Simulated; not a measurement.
# Structure of K₂TiF₆

K₂TiF₆, trigonal, space group P3̄m1 (No. 164), with a = 5.711 Å and c = 4.635 Å. The picture shows the structure after relaxing cell and atoms with PBEsol.

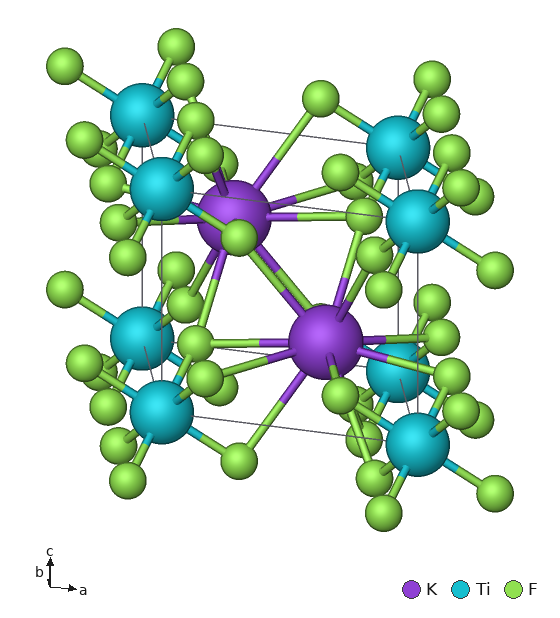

The frame is the conventional cell. Atoms beyond the cell are drawn where they complete the neighbours of those inside.

Around each K lie twelve F, at the corners of a distorted anticuboctahedron, nine at 2.81–2.88 Å and three at 3.00 Å. Each Ti has six F neighbours, 1.87 Å away, at the corners of an octahedron. No two TiF₆ octahedra have an atom in common. Each F is bound to four K and one Ti. Taken together, the bonds run through the whole crystal in three dimensions.

The conventional cell holds 1 formula unit in 130.9 Å³, which makes a density of 3.04 g/cm³.

Run time: 18 s on 4 threads of Arm Neoverse V1, shared host (cell relaxation, PBEsol, K2TiF6, 9 atoms, k-mesh 6×6×6, cutoff 420 eV).
